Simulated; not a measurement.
# Valence band of TiS₂ at several photon energies

TiS₂ in the trigonal space group P3̄m1; a = 3.412 Å and c = 5.695 Å. Calculated with the PBEsol functional (a plane-wave cutoff of 420 eV and 12 × 12 × 6 k-points); the density of states was taken on 12 × 12 × 8 k-points. Each shell's density of states is weighted with its atomic cross section and broadened (Gaussian of 0.35 eV, Lorentzian of 0.05 eV).

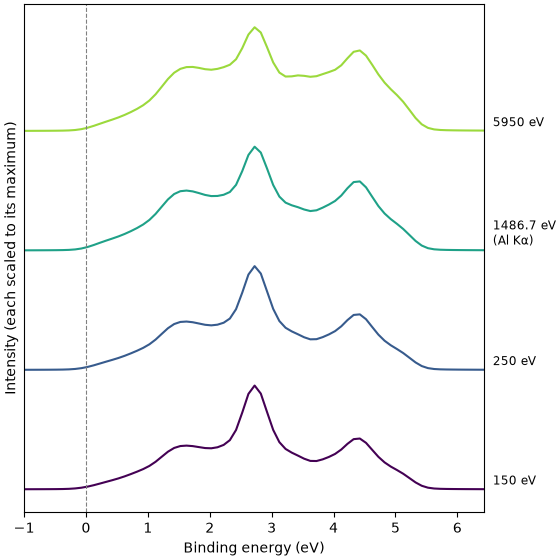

Shares of the plotted intensity:

| photon energy | S 3p (%) | Ti 3d (%) | S 3s (%) | Ti 4s (%) |
| --- | --- | --- | --- | --- |
| 150 eV | 59 | 39 | 2 | 0 |
| 250 eV | 68 | 29 | 2 | 0 |
| 1486.7 eV (Al Kα) | 81 | 8 | 9 | 2 |
| 5950 eV | 65 | 2 | 25 | 8 |

The strongest peak in the plot stays near 2.7 eV at every photon energy. S 3s gives 2 % of the plotted intensity at 150 eV and 25 % at 5950 eV. Another strong line lies outside the plot: S 3s at 11.9 eV.

Measured spectra hold satellites and a background too, and their peaks are shifted by self-energy effects. Counted by oxidation states this would be a semiconductor: PBEsol makes gaps too small and may have closed this one.

The run (SCF, fields at the nuclei and DOS, PBEsol, TiS2, 3 atoms, k-mesh 12×12×6, cutoff 420 eV, dense mesh 12×12×8) took 7.6 s on 2 threads of Arm Neoverse V1, shared host.
